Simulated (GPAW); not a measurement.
# Near-edge structure at the B K edge of B on a As site (antisite) in BAs

Aim: near-edge spectra at the defect, next to it and farther off in B on a As site (antisite) in BAs.

Main program and level: GPAW 26.7.0; X-ray absorption from dipole matrix elements to empty bands, plane-wave PAW PBE.

### 1. The starting structure

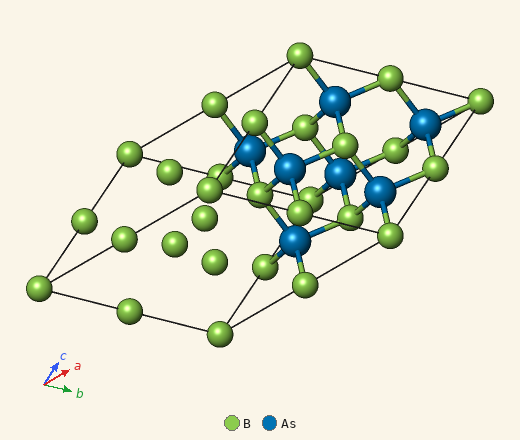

Start, viewed from a free direction; boron green, arsenic blue. Bonds to atoms that aren't drawn are left out. Some periodic images of atoms are drawn too.

The cell holds 16 atoms: 9 B and 7 As. Its edges and angles: a = 6.756 Å, b = 6.756 Å, c = 6.756 Å, α = 60.0°, β = 60.0°, γ = 60.0°. It derives from BAs. B on a As site (antisite), neutral, in a 16-site supercell of BAs.

Coordinates:

```cif
data_structure
_symmetry_space_group_name_H-M 'P 1'
_symmetry_Int_Tables_number 1
_cell_length_a 6.7557
_cell_length_b 6.7557
_cell_length_c 6.7557
_cell_angle_alpha 60.000
_cell_angle_beta 60.000
_cell_angle_gamma 60.000
_cell_volume 218.02
loop_
_atom_site_label
_atom_site_type_symbol
_atom_site_fract_x
_atom_site_fract_y
_atom_site_fract_z
_atom_site_occupancy
B1 B 0.37500 0.37500 0.37500 1
As2 As 0.37500 0.37500 0.87500 1
As3 As 0.37500 0.87500 0.37500 1
As4 As 0.87500 0.37500 0.37500 1
As5 As 0.37500 0.87500 0.87500 1
As6 As 0.87500 0.37500 0.87500 1
As7 As 0.87500 0.87500 0.37500 1
As8 As 0.87500 0.87500 0.87500 1
B9 B 0.00000 0.00000 0.00000 1
B10 B 0.00000 0.00000 0.50000 1
B11 B 0.00000 0.50000 0.00000 1
B12 B 0.50000 0.00000 0.00000 1
B13 B 0.00000 0.50000 0.50000 1
B14 B 0.50000 0.00000 0.50000 1
B15 B 0.50000 0.50000 0.00000 1
B16 B 0.50000 0.50000 0.50000 1
```

### 2. Relaxation

The cell was built by hand, so its atoms are relaxed first: near-edge features follow bond lengths closely.

File relax.py:

```python
import numpy as np
from ase import Atoms
from ase.parallel import parprint, paropen
from gpaw import GPAW, PW, FermiDirac, Mixer, MixerDif, setup_paths
from ase.optimize import BFGS

atoms = Atoms('BAs7B8',
    cell=[[0, 4.777, 4.777],
     [4.777, 0, 4.777],
     [4.777, 4.777, 0]],
    scaled_positions=[[0.375, 0.375, 0.375],
     [0.375, 0.375, 0.875],
     [0.375, 0.875, 0.375],
     [0.875, 0.375, 0.375],
     [0.375, 0.875, 0.875],
     [0.875, 0.375, 0.875],
     [0.875, 0.875, 0.375],
     [0.875, 0.875, 0.875],
     [0, 0, 0],
     [0, 0, 0.5],
     [0, 0.5, 0],
     [0.5, 0, 0],
     [0, 0.5, 0.5],
     [0.5, 0, 0.5],
     [0.5, 0.5, 0],
     [0.5, 0.5, 0.5]],
    pbc=True)
atoms.calc = GPAW(legacy_gpaw=True, mode=PW(400), xc='PBE', setups={},
    kpts={'size': (3, 3, 3), 'gamma': True}, occupations=FermiDirac(0.08),
    charge=0, mixer=Mixer(0.1, 5, 50), maxiter=150,
    convergence={'density': 0.0001}, txt='relax.txt')
steps = []
opt = BFGS(atoms, logfile='-')
opt.attach(lambda: steps.append([atoms.get_potential_energy(), float(np.linalg.norm(atoms.get_forces(), axis=1).max())]))
done = opt.run(fmax=0.06, steps=35)
out = dict(done=bool(done), steps=steps, frac=atoms.get_scaled_positions().tolist())
import json
with paropen('out.json', 'w') as f:
    json.dump(out, f)
```

Command:

```bash
OMP_NUM_THREADS=1 mpirun -n 4 gpaw python relax.py
```

Numbers of over 12 decimals in the logs are rounded to 6 here.

The log of the run:

```text
Input parameters:
  convergence: {density: 0.0001}
  kpts: {gamma: True,
         size: (3, 3, 3)}
  maxiter: 150
  mixer: {backend: pulay,
          beta: 0.1,
          method: separate,
          nmaxold: 5,
          weight: 50}
  mode: {ecut: 400.0,
         name: pw}
  occupations: {fixmagmom: False,
                name: fermi-dirac,
                width: 0.08}
  xc: PBE

Initialize ...

[... PAW data sets ...]
[...]
Forces in eV/Ang:
[...]
14 B    -0.00891   -0.00891    0.00892
 15 B     0.00892    0.00892    0.00892
Step     Time          Energy          fmax
BFGS:    0 20:23:18      -89.777254        1.915957
BFGS:    1 20:23:24      -89.975364        1.698935
BFGS:    2 20:23:33      -90.597465        0.306356
BFGS:    3 20:23:39      -90.612882        0.104700
BFGS:    4 20:23:43      -90.614357        0.085214
BFGS:    5 20:23:47      -90.615216        0.037512
[key lines of the parts left out:]
Converged after 7 iterations.
Dipole moment: (23.493250, 23.493250, 23.493250) |e|*Ang
Free energy:    -90.615216
Fermi level: 6.79920
```

The job ended after 42 s (4 MPI ranks of Arm Neoverse V1, shared host; peak memory 0.23 GiB).

In 5 steps the energy fell by 842 meV (energies extrapolated to zero smearing) and the largest force to 0.037 eV/Å. Atom 16 (B; the text counts from 1, the script from 0) is among those that moved most, by 0.20 Å.

### 3. The field without a hole

The ground state comes first: it tells whether the system has a gap, which decides how the excited electron is treated.

File scf.py:

```python
import numpy as np
from ase import Atoms
from ase.parallel import parprint, paropen
from gpaw import GPAW, PW, FermiDirac, Mixer, MixerDif, setup_paths
from gpaw.test import gen
setup_paths.insert(0, '.')
gen('B', name='nch1s', xcname='PBE', corehole=(1, 0, 0), write_xml=True)
from gpaw.mpi import world
world.barrier()

atoms = Atoms('BAs7B8',
    cell=[[0, 4.777, 4.777],
     [4.777, 0, 4.777],
     [4.777, 4.777, 0]],
    scaled_positions=[[0.3749997, 0.3749997, 0.3749997],
     [0.3758533, 0.3758533, 0.8741466],
     [0.3758533, 0.8741466, 0.3758533],
     [0.8741466, 0.3758533, 0.3758533],
     [0.3758533, 0.8741467, 0.8741467],
     [0.8741467, 0.3758533, 0.8741467],
     [0.8741467, 0.8741467, 0.3758533],
     [0.875, 0.875, 0.875],
     [0.0005433, 0.0005433, 0.0005433],
     [0.0005432, 0.0005432, 0.4983705],
     [0.0005432, 0.4983705, 0.0005432],
     [0.4983705, 0.0005432, 0.0005432],
     [0.0370543, 0.4876485, 0.4876485],
     [0.4876485, 0.0370543, 0.4876485],
     [0.4876485, 0.4876485, 0.0370543],
     [0.4876483, 0.4876483, 0.4876483]],
    pbc=True)
atoms.calc = calc = GPAW(legacy_gpaw=True, mode=PW(400), xc='PBE', setups={0: 'nch1s'},
    kpts={'size': (5, 5, 5), 'gamma': True}, occupations=FermiDirac(0.05),
    charge=0, mixer=Mixer(0.1, 5, 50), maxiter=150,
    convergence={'density': 0.0001}, txt='scf.txt')
energy = atoms.get_potential_energy() + calc.get_reference_energy()
ef = calc.get_fermi_level()
out = dict(energy=energy, fermi=ef, forces=atoms.get_forces().tolist())
parprint(f'all-electron energy {energy:.4f} eV, Fermi level {ef:.4f} eV')
ev = np.array([[calc.get_eigenvalues(k, s) for k in range(len(calc.get_ibz_k_points()))] for s in range(calc.get_number_of_spins())])
out['homo'], out['lumo'], out['counts'] = ev[ev < ef].max(), ev[ev > ef].min(), sorted(set((ev < ef).sum((0, 2)).tolist()))
out['filled'] = (ev[:, 0] < ef).sum(1).tolist()
import json
with paropen('out.json', 'w') as f:
    json.dump(out, f)
```

Command:

```bash
OMP_NUM_THREADS=1 mpirun -n 4 gpaw python scf.py
```

The log of the run:

```text
Input parameters:
  convergence: {density: 0.0001}
  kpts: {gamma: True,
         size: (5, 5, 5)}
  maxiter: 150
  mixer: {backend: pulay,
          beta: 0.1,
          method: separate,
          nmaxold: 5,
          weight: 50}
  mode: {ecut: 400.0,
         name: pw}
  occupations: {fixmagmom: False,
                name: fermi-dirac,
                width: 0.05}
  setups: {0: nch1s}
  xc: PBE

Initialize ...

[... PAW data sets ...]

Reference energy: -436546.221370  # eV

Spin-paired calculation

[... convergence settings ...]
Symmetries present (total): 6
  [... symmetry matrices ...]

125 k-points: 5 x 5 x 5 Monkhorst-Pack grid
19 k-points in the irreducible part of the Brillouin zone
       k-points in crystal coordinates                weights
   0:     0.00000000    0.00000000    0.00000000          1/125
   1:     0.20000000    0.00000000   -0.20000000          6/125
   2:     0.20000000    0.00000000    0.00000000          6/125
   3:     0.20000000    0.20000000   -0.20000000          6/125
   4:     0.20000000    0.20000000    0.00000000          6/125
   5:     0.20000000    0.20000000    0.20000000          2/125
   6:     0.40000000   -0.20000000   -0.20000000          6/125
   7:     0.40000000    0.00000000   -0.40000000          6/125
   8:     0.40000000    0.00000000   -0.20000000         12/125
   9:     0.40000000    0.00000000    0.00000000          6/125
          ...
  18:     0.40000000    0.40000000    0.40000000          2/125

Wave functions: Plane wave expansion
  Cutoff energy: 400.000 eV
  Number of coefficients (min, max): 3839, 3988
  Pulay-stress correction: 0.000000 eV/Ang^3 (de/decut=0.000000)
  Using FFTW library
  Wavefunction extrapolation:
    Improved wavefunction reuse through dual PAW basis

Occupation numbers: Fermi-Dirac:
  width: 0.0500  # eV

Eigensolver
   Davidson(niter=2)

Densities:
  Coarse grid: 32*32*32 grid
  Fine grid: 64*64*64 grid
  Total Charge: 0.000000

Density mixing:
  Method: separate
  Backend: pulay
  Linear mixing parameter: 0.1
  old densities: 5
  Width of damping distribution: 1.1
  Damping of long wavelength oscillations: 50

[... Hamiltonian set-up ...]
Number of atoms: 16
Number of atomic orbitals: 64
Number of bands in calculation: 42
Number of valence electrons: 62
Bands to converge: occupied

... initialized

Initializing position-dependent things.

Density initialized from atomic densities
Creating initial wave functions:
  42 bands from LCAO basis set

                                 As
                          As

                           As
                    As         As

                        As
                     B    As
               B
                B B

         B          B
             B

              B
       B

Atomic positions and initial magnetic moments

Positions:
   0 B      3.582747    3.582747    3.582747    ( 0.0000,  0.0000,  0.0000)
   1 As     5.971250    5.971250    3.590902    ( 0.0000,  0.0000,  0.0000)
   2 As     5.971250    3.590902    5.971250    ( 0.0000,  0.0000,  0.0000)
   3 As     3.590902    5.971250    5.971250    ( 0.0000,  0.0000,  0.0000)
   4 As     8.351598    5.971250    5.971250    ( 0.0000,  0.0000,  0.0000)
   5 As     5.971250    8.351598    5.971250    ( 0.0000,  0.0000,  0.0000)
   6 As     5.971250    5.971250    8.351598    ( 0.0000,  0.0000,  0.0000)
[...]
13 B      2.506505    4.658994    2.506505    ( 0.0000,  0.0000,  0.0000)
  14 B      2.506505    2.506505    4.658994    ( 0.0000,  0.0000,  0.0000)
  15 B      4.658992    4.658992    4.658992    ( 0.0000,  0.0000,  0.0000)

Unit cell:
           periodic     x           y           z      points  spacing
  1. axis:    yes    0.000000    4.777000    4.777000    32     0.1724
  2. axis:    yes    4.777000    0.000000    4.777000    32     0.1724
  3. axis:    yes    4.777000    4.777000    0.000000    32     0.1724

  Lengths:   6.755698   6.755698   6.755698
  Angles:   60.000000  60.000000  60.000000

Effective grid spacing dv^(1/3) = 0.1881

iter:   1   -94.985117
iter:   2   -92.975239   -1.61  -0.75
iter:   3   -90.825615   -0.88  -0.83
iter:   4   -90.626110   -1.83  -1.20
iter:   5   -90.505139   -2.16  -1.30
iter:   6   -90.547149   -2.37  -1.56
iter:   7   -90.498698   -2.43  -1.78
iter:   8   -90.492011   -2.90  -2.12
iter:   9   -90.484141c  -3.79  -2.27
iter:  10   -90.484616c  -3.79  -2.59
iter:  11   -90.483455c  -4.99  -2.69
iter:  12   -90.483289c  -4.83  -3.05
iter:  13   -90.483268c  -6.45  -3.49
iter:  14   -90.483264c  -7.20  -3.65
iter:  15   -90.483264c  -6.54  -3.70
iter:  16   -90.483265c  -6.91  -3.90
iter:  17   -90.483265c  -7.30  -4.17c
iter:  18   -90.483266c  -8.12c -4.31c

Converged after 18 iterations.

Dipole moment: (23.496318, 23.496318, 23.496318) |e|*Ang

Energy contributions relative to reference atoms: (reference = -436546.221370)

Kinetic:       +108.417703
Potential:      -99.282906
External:        +0.000000
XC:             -99.519627
Entropy (-ST):   -0.032151
Local:           -0.082360
SIC:             +0.000000
--------------------------
Free energy:    -90.499341
Extrapolated:   -90.483266

Showing only first 2 kpts
 Kpt  Band  Eigenvalues  Occupancy
  0    29      7.71338    0.00000
  0    30      7.71338    0.00000
  0    31      7.71339    0.00000
  0    32      8.78516    0.00000

  1    29      5.62971    2.00000
  1    30      6.22050    1.99704
  1    31      7.41886    0.00000
  1    32      9.32903    0.00000

Fermi level: 6.54617

No gap
No difference between direct/indirect transitions

Forces in eV/Ang:
  0 B     0.00000    0.00000    0.00000
  1 As   -0.00001   -0.00001   -0.00805
  2 As   -0.00001   -0.00805   -0.00001
  3 As   -0.00805   -0.00001   -0.00001
  4 As    0.00803   -0.00000   -0.00000
  5 As   -0.00000    0.00803   -0.00000
  6 As   -0.00000   -0.00000    0.00803
[...]
13 B    -0.02857    0.02859   -0.02857
 14 B    -0.02857   -0.02857    0.02859
 15 B     0.02859    0.02859    0.02859
Scalar-relativistic atomic PBE calculation for B (Boron, Z=5)
Core hole in 1s state (1s occupation: 2.0)
300 radial gridpoints.
|------------------------------------------------|
|------------------------------------------------|
[... the atom generator's iteration count ...]

Energy contributions:
-------------------------
Kinetic:      +24.518211
XC:            -3.799311
Potential:    -45.322190
-------------------------
Total:        -24.603290

state      eigenvalue         ekin         rmax
-----------------------------------------------
1s^2.0 :    -6.636470    10.846863        0.210
2s^2.0 :    -0.347030     1.046423        1.517
2p^1.0 :    -0.132526     0.731638        1.578
-----------------------------------------------
(units: Bohr and Hartree)

Generating PAW setup
Kinetic energy of the core from tauc = 21.700730
Cutoffs:
rc(s)=1.200
rc(p)=1.200
rc(d)=1.200
rc(vbar)=1.080
rc(comp)=1.200
rc(nct)=1.200

Kinetic energy of the core states: 21.693726
Charge: 0.0
Core electrons: 2.0
Valence electrons: 3.0
Pseudo-core charge: 0.111564
Shape function alpha=6.944
Pseudo-electron charge 3.104757
state    eigenvalue         norm
--------------------------------
2s(2) :    -0.347030     1.005232
*s    :     0.652970
2p(1) :    -0.132526     0.982729
*p    :     0.867474
*d    :     0.000000
--------------------------------

Diagonalizing with gridspacing h=0.050

state   all-electron     PAW
-------------------------------
2s:      -0.347030    -0.347449
2p:      -0.132526    -0.132867
*d:                    0.040435
*f:                    0.071313
-------------------------------
all-electron energy -436636.7046 eV, Fermi level 6.5462 eV
```

Wall time 28 s (4 MPI ranks); peak memory 0.27 GiB.

The mesh shows no gap, so the system is treated as a metal and the core electron is put at the Fermi level (neutral cell).

### 4. Cell without a hole, the energy reference

The photon energy needs a difference of total energies, so the cell and mesh of the coming hole run are first run without a hole.

scf.py, as its differences from that of step 3:

```diff
@@ -32,3 +32,3 @@
 atoms.calc = calc = GPAW(legacy_gpaw=True, mode=PW(400), xc='PBE', setups={0: 'nch1s'},
-    kpts={'size': (5, 5, 5), 'gamma': True}, occupations=FermiDirac(0.05),
+    kpts={'size': (4, 4, 4), 'gamma': True}, occupations=FermiDirac(0.1),
     charge=0, mixer=Mixer(0.1, 5, 50), maxiter=150,
```

The log of the run:

```text
Input parameters:
  convergence: {density: 0.0001}
  kpts: {gamma: True,
         size: (4, 4, 4)}
  maxiter: 150
  mixer: {backend: pulay,
          beta: 0.1,
          method: separate,
          nmaxold: 5,
          weight: 50}
  mode: {ecut: 400.0,
         name: pw}
  occupations: {fixmagmom: False,
                name: fermi-dirac,
                width: 0.1}
  setups: {0: nch1s}
  xc: PBE

Initialize ...

[...]
2s(2) :    -0.347030     1.005232
*s    :     0.652970
2p(1) :    -0.132526     0.982729
*p    :     0.867474
*d    :     0.000000
--------------------------------

Diagonalizing with gridspacing h=0.050

state   all-electron     PAW
-------------------------------
2s:      -0.347030    -0.347449
2p:      -0.132526    -0.132867
*d:                    0.040435
*f:                    0.071313
-------------------------------
all-electron energy -436636.7397 eV, Fermi level 6.5461 eV
[key lines of the parts left out:]
Converged after 17 iterations.
Dipole moment: (23.488595, 23.488595, 23.488595) |e|*Ang
Free energy:    -90.570993
Fermi level: 6.54605
```

Wall time 22 s (4 MPI ranks); peak memory 0.26 GiB; 89 s of CPU time.

Reference energy: -436636.740 eV with the cores included.

(Part 1 of 3 ends here.)

[Banner, clock and machine lines of the logs are left out without a mark of their own.]

[Logs are printed without paths, hosts, clocks, repeated set-up lines and the standing remarks that a program may print on its own settings, such as how far it seeks lower states.]

[Hosts, paths, dates, database ids (printed as entryN), source tags and the programs' standing remarks are cut or masked in the printed files.]

[Lists of maxima count a maximum above −3 eV only where it reaches 4 % of the highest in the window and stands out from its surroundings by 2 % of it (1.5 % where it reaches 55 %); shoulders and weaker maxima are passed over, and of the rest the first, up to two pre-edge ones and the few strongest are named.]
